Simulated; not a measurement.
# Band structures of PtS₂, PtSe₂ and PtTe₂

PtS₂, PtSe₂ and PtTe₂ in single layers of one structure, each calculated with the PBE functional. They differ in one element alone, S, Se and Te, which stand in one column of the periodic table. Each panel has its zero at its own valence-band top.

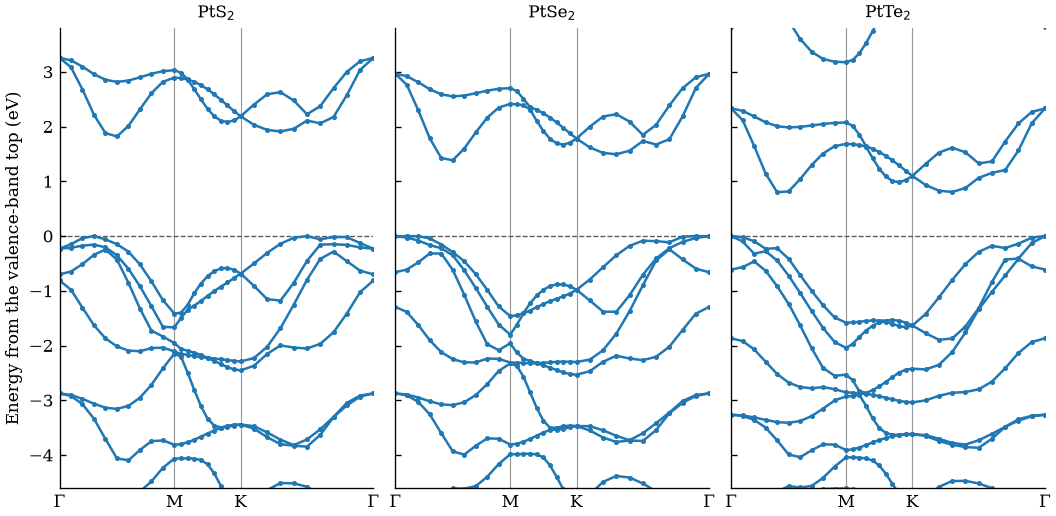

| compound | a (Å) | gap on the path (eV) | kind | valence top | conduction bottom |
| --- | --- | --- | --- | --- | --- |
| PtS₂ | 3.54 | 1.82 | indirect | between Γ and M (about 30 % of the way from Γ) | between Γ and M (about 50 % of the way from Γ) |
| PtSe₂ | 3.71 | 1.39 | indirect | between Γ and K (about 10 % of the way from Γ) | between Γ and M (about 50 % of the way from Γ) |
| PtTe₂ | 4.03 | 0.80 | indirect | Γ | between Γ and M (about 40 % of the way from Γ) |

From PtS₂ to PtTe₂ the gap falls at each step, from 1.82 to 0.80 eV. All three gaps are indirect on this path. Spin–orbit coupling is left out, which matters most for the heaviest of them.

What the underlying runs cost (SCF and bands, PBE, 3 atoms, k-mesh 6×6×1, cutoff 420 eV), on shared hosts:

| formula | hardware | wall time |
| --- | --- | --- |
| PtS2 | 4 threads of Arm Neoverse V1 | 2.8 s |
| PtSe2 | 1 × NVIDIA H100 80GB HBM3 (shared by up to 6 runs) with 3 threads of AMD EPYC 7R13 (Zen 3) | 8.6 s |
| Te2Pt | 8 threads of Intel Xeon at 2.70GHz | 41 s |
